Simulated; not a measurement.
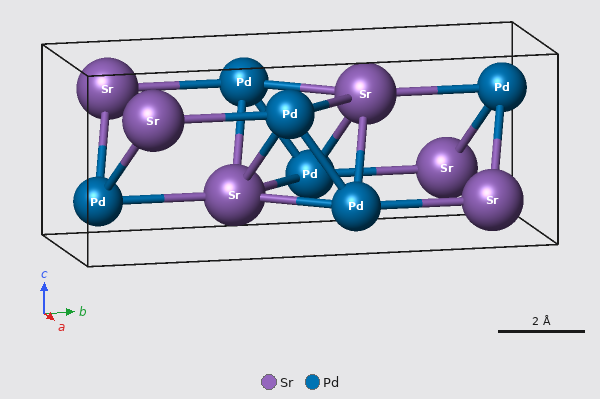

The input geometry (ball-and-stick view of the cell 2 times as large as that of the calculation, set on its symmetry axes, seen slightly off an axis). Near neighbours in the crystal (not all of them lie inside the picture): Sr has 7 Pd at 3.19 to 3.29 Å; Pd has 2 Pd at 2.77 Å and 7 Sr at 3.19 to 3.29 Å.

## Single-point calculation, with input and output: SrPd

SrPd (4 atoms in the cell), computed with DFT PBE, scalar-relativistic, plane waves, PAW, no spin polarisation.

The structure derives from a Materials Project entry. It belongs to a series of runs on one base structure; here: the database's cell and atoms. Figures and captions count atoms from 1; the log counts them from 0 in places.

## The input
```yaml
crystal:
  lattice:
    - [2.126164465, -5.66968484, 0.0]
    - [2.126164465, 5.66968484, 0.0]
    - [0.0, 0.0, 4.52183715]
  atoms:
    - { symbol: Sr, position: [0.86068655, 0.13931345, 0.75] }
    - { symbol: Sr, position: [0.13931345, 0.86068655, 0.25] }
    - { symbol: Pd, position: [0.57059172, 0.42940828, 0.75] }
    - { symbol: Pd, position: [0.42940828, 0.57059172, 0.25] }
basis:
  ecutwfc: 420
kpoints:
  mp_grid: { grid: [10, 10, 10] }
hamiltonian:
  xc: pbe
scf:
  occupations: { method: gaussian, width: 0.1 }
output:
  forces: true
  stress: true
  eigenvalues: true
  populations: true
```

Hardware: 1 thread of AMD EPYC (Zen 3), 12 GiB of memory available, shared host.

Launched with:
```bash
dft run input.yaml --threads 1 --pin off --max-ram 2560MiB --backend cpu --events-out ev --progress --plain --runs-dir out
```

## Log
```
Engine: dft, x86_64-unknown-linux-gnu
Pseudopotentials: kind: paw
Pseudopotential: Sr, paw, valence charge 10, recommended cutoff 420 eV (normal), Sr.paw
Pseudopotential: Pd, paw, valence charge 18, recommended cutoff 420 eV (normal), Pd.paw
Functional definition: PBE
  parameter kappa = 0.804
  parameter beta = 0.06672455060314922
  exchange = pbe_x(kappa = kappa, mu = beta*pi^2/3)
  correlation = pbe_c(beta = beta)
Crystal: 4 atoms, lattice volume = 109.019 Å³
Basis set: ecut = 420 eV, 2143 PW (Γ), exchange–correlation on 90×90×64 points (8 copies of the dense FFT grid, shifted against one another)
Bands: 34, of which v1, the nominal top of the filled ones, is band 28 counted from 1 (27 counted from 0)
Symmetry: 8 space group operations
Space group: Cmcm (ITA 63), of the structure as read, at distance tolerance 4.8e-5 Å
k-points: 186 of 1000
Non-local potential: Sr, projectors of the file, l = 0: 3, l = 1: 2, l = 2: 2
Non-local potential: Pd, projectors of the file, l = 0: 2, l = 1: 2, l = 2: 2, l = 3: 1
PAW form: soft (Blöchl's): semilocal exchange-correlation on the pseudo side does not see the compensation charge
PAW one-centre angular grid: Sr, 110 points (default); XC on 64 Gauss nodes
PAW one-centre angular grid: Pd, 590 points (default); XC on 64 Gauss nodes
Initial density: superposition of atomic densities (neutral atoms: chi_scale 0, normalization atom), corrected by the library's trained network
Initial wavefunctions: pseudopotential atomic-orbital guess
Functional: x = pbe(κ = 0.804, μ = 0.2195149727645171), c = pbe(β = 0.06672455060314922)
SCF iter   1: F=—  HF=-21036.533364 eV  |F-HF|=—  |Δ(HF+E_count)|=         —  Δρ=2.28e-3  dr2=3.37e-3  ethr=1.77e-3  ⟨swp⟩=8.6  Hψ=31537  notcnv=0
preconditioner: auto → Kerker (q_TF=auto, 2.442 Å⁻¹)  [metal: Δε(μ)=0.008 eV  Ē_g=9.423 eV  σ=0.100 eV  W_gap=0.05  n_scr=26 (ndim 8)  ℏωp=21.3 eV  f_vac=0.000  D(μ)=1.30/eV (n_scr^D=4)]
SCF iter   2: F=—  HF=-21036.539888 eV  |F-HF|=—  |Δ(HF+E_count)|=   6.52e-3  Δρ=1.69e-3  dr2=4.97e-3  ethr=6.02e-6  ⟨swp⟩=3.0  Hψ=15026  notcnv=0  defer=8
SCF iter   3: F=—  HF=-21036.539438 eV  |F-HF|=—  |Δ(HF+E_count)|=   4.50e-4  Δρ=8.20e-4  dr2=1.06e-3  ethr=6.02e-6  ⟨swp⟩=2.0  Hψ=7844  notcnv=0  defer=8
SCF iter   4: F=—  HF=-21036.539380 eV  |F-HF|=—  |Δ(HF+E_count)|=   5.79e-5  Δρ=3.32e-4  dr2=1.63e-4  ethr=1.89e-6  ⟨swp⟩=2.0  Hψ=8258  notcnv=0  defer=8
SCF iter   5: F=—  HF=-21036.539364 eV  |F-HF|=—  |Δ(HF+E_count)|=   1.64e-5  Δρ=1.54e-4  dr2=3.95e-5  ethr=2.92e-7  ⟨swp⟩=1.0  Hψ=6092  notcnv=0  defer=8
SCF iter   6: F=—  HF=-21036.539366 eV  |F-HF|=—  |Δ(HF+E_count)|=   1.70e-6  Δρ=4.17e-5  dr2=4.37e-6  ethr=7.06e-8  ⟨swp⟩=2.4  Hψ=8563  notcnv=0  defer=8
SCF iter   7: F=—  HF=-21036.539365 eV  |F-HF|=—  |Δ(HF+E_count)|=   7.25e-7  Δρ=8.15e-6  dr2=1.52e-7  ethr=7.80e-9  ⟨swp⟩=2.0  Hψ=7918  notcnv=0  defer=8
SCF iter   8: F=-21036.539365 eV  HF=-21036.539365 eV  |F-HF|=7.20e-9  |Δ(HF+E_count)|=   2.31e-8  Δρ=2.68e-6  dr2=1.37e-8  ethr=1.79e-10  ⟨swp⟩=9.4  Hψ=27444  notcnv=0
SCF 1 converged in 8 iterations: F = -21036.539365 eV  dr2 = 1.37e-8
  greatest PAW one-centre occupation: 0.999 electrons in one spin orbital (limit 2), on the Pd atom at site 3 (counted from 0), in its partial waves of l = 0
SCF converged after 8 iterations
Free energy (F): -21036.539365 eV
Harris-Foulkes:  -21036.539365 eV  (|F-HF|=7.20e-9)
Internal energy: -21036.532855 eV  (E = F + TS)
E sigma→0 (E₀):  -21036.536110 eV
Entropy (-TS):   -0.006510 eV (-1.628 meV/atom)
Fermi energy:    10.351792 eV
--- Per-component energies (eV) ---
  E_band       = -746.365133
  E_kinetic    = 1524.669734
  E_local      = -7284.324917  (includes V_loc(G=0)·N_el)
  E_nonlocal   = 838.856717
  E_hartree    = 2833.687946
  E_xc         = -684.534184
  E_vxc        = -747.781719  (∫ρ·V_xc dr)
  E_paw        = -12892.141933  (= ΣΔE_a)
  E_vpaw       = -745.155906  (= ΣTr[D̂ρ^β])
  E_aug_tail   = 0.000409  (compensation charges beyond the density's cutoff)
  E_ewald      = -5372.746627
  E_smearing   = -0.006510  (= −TS)
  E_closure    = -0.000000  (closes the sum)
  Σ components = -21036.539365   (vs F -21036.539365, Δ=0.00e0)
--- Forces (eV/Å), atoms counted from 1 ---
  atom   1  Sr     0.00000000     0.02677676     0.00000000
  atom   2  Sr    -0.00000000    -0.02677676    -0.00000000
  atom   3  Pd    -0.00000000    -0.08328539    -0.00000000
  atom   4  Pd     0.00000000     0.08328539     0.00000000
  max |Σ_I F_I| component: 0.00e0 eV/Å
--- Stress (GPa, compression-positive) ---
        0.843462      -0.000000       0.000000
       -0.000000       0.841822      -0.000000
        0.000000      -0.000000       0.978839
  P = ⅓ Tr σ = 0.8880 GPa (8.880 kbar)
--- Band table (eV; the first three rows and the last of 186) ---
  k-point 0: bands = ["-73.3578", "-73.3410", "-39.1682", "-39.1237", "-39.1125", "-39.0929", "-39.0683", "-39.0390", "-24.7600", "-24.7176", "-6.9937", "-6.8765", "-6.7567", "-6.6957", "-6.6902", "-6.6695", "5.7748", "7.2165", "7.3677", "7.3905", "7.5742", "7.9266", "8.0485", "8.5515", "8.7048", "8.7916", "9.0653", "9.9285", "12.0276", "12.7726", "13.2632", "13.5616", "13.9661", "14.0396"]
  k-point 1: bands = ["-73.3574", "-73.3414", "-39.1678", "-39.1256", "-39.1120", "-39.0934", "-39.0669", "-39.0390", "-24.7587", "-24.7184", "-6.9853", "-6.8798", "-6.7552", "-6.7083", "-6.6920", "-6.6768", "5.8767", "7.1385", "7.4211", "7.4850", "7.5972", "7.9528", "8.0098", "8.5461", "8.6382", "8.7571", "9.1290", "10.0122", "12.0657", "12.4937", "13.1665", "13.3618", "13.9229", "13.9963"]
  k-point 2: bands = ["-73.3562", "-73.3426", "-39.1664", "-39.1306", "-39.1106", "-39.0948", "-39.0632", "-39.0393", "-24.7550", "-24.7207", "-6.9610", "-6.8872", "-6.7508", "-6.7422", "-6.6982", "-6.6970", "6.1733", "7.0740", "7.5023", "7.6580", "7.6653", "7.9342", "8.0075", "8.3503", "8.5397", "8.8566", "9.1798", "10.2427", "11.8123", "12.1628", "12.9648", "13.0052", "13.7619", "13.8439"]
  k-point 185: bands = ["-73.3494", "-73.3494", "-39.1529", "-39.1529", "-39.1027", "-39.1027", "-39.0470", "-39.0470", "-24.7356", "-24.7356", "-7.0168", "-7.0168", "-6.7238", "-6.7238", "-6.6807", "-6.6807", "7.4018", "7.4018", "7.7381", "7.7381", "7.8589", "7.8589", "8.3959", "8.3959", "8.7251", "8.7251", "9.0417", "9.0417", "10.6565", "10.6565", "13.7423", "13.7423", "14.0225", "14.0225"]
--- Löwdin populations: 4 sites ---
  site symbol       q [e]
     0     Sr      9.2808
     1     Sr      9.2808
     2     Pd     17.7437
     3     Pd     17.7437
  spilling = 0.034841 (of n_electrons = 56.000000)
```

## File populations.tsv
```
# site	symbol	l	j	q
# orbitals = lowdin
# n_electrons = 56.000000
# spilling = 0.034841
0	Sr	0_4S	-	1.988661
0	Sr	0_5S	-	1.298936
0	Sr	1_4P	-	5.993180
1	Sr	0_4S	-	1.988661
1	Sr	0_5S	-	1.298936
1	Sr	1_4P	-	5.993180
2	Pd	0_4S	-	1.996687
2	Pd	1_4P	-	5.998030
2	Pd	2_4D	-	9.748961
3	Pd	0_4S	-	1.996687
3	Pd	1_4P	-	5.998030
3	Pd	2_4D	-	9.748961
```

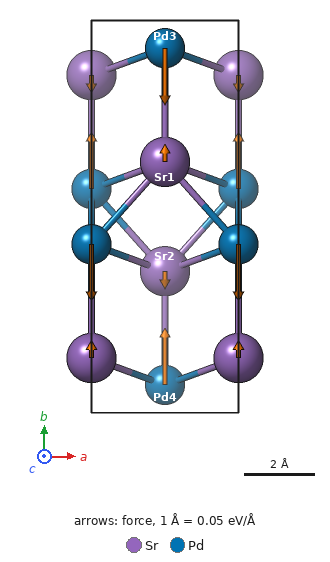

Forces on the atoms as orange arrows (ball-and-stick view of the cell 2 times as large as that of the calculation, set on its symmetry axes, along the c axis; atoms are numbered from 1 in the order of the input). The largest act on Pd3, Pd4 (0.08 eV/Å); Sr1, Sr2 (0.03 eV/Å). The geometry is not a stationary point of this energy.

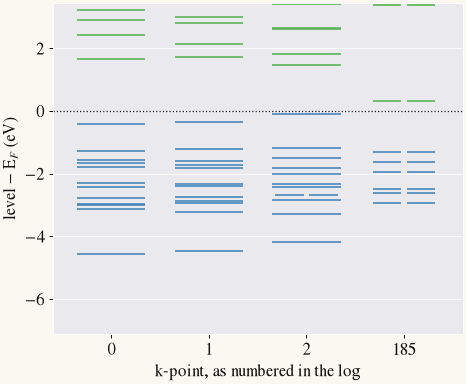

Kohn–Sham levels near the Fermi level (dotted) at the few k-points that the log prints; levels within 0.02 eV of each other stand side by side. The system is metallic on the full mesh.

## Summary

- outcome: converged
- space group (tolerance 0.01 Å): Cmcm (63)
- electrons treated: 56
- free energy: −21036.5394 eV
- Fermi energy: 10.352 eV
- gap on the k-point mesh: none (metallic)
- pressure: 0.89 GPa
- largest force (length of the vector): 0.083 eV/Å
- wall time: 44 s
- peak memory: 0.72 GiB
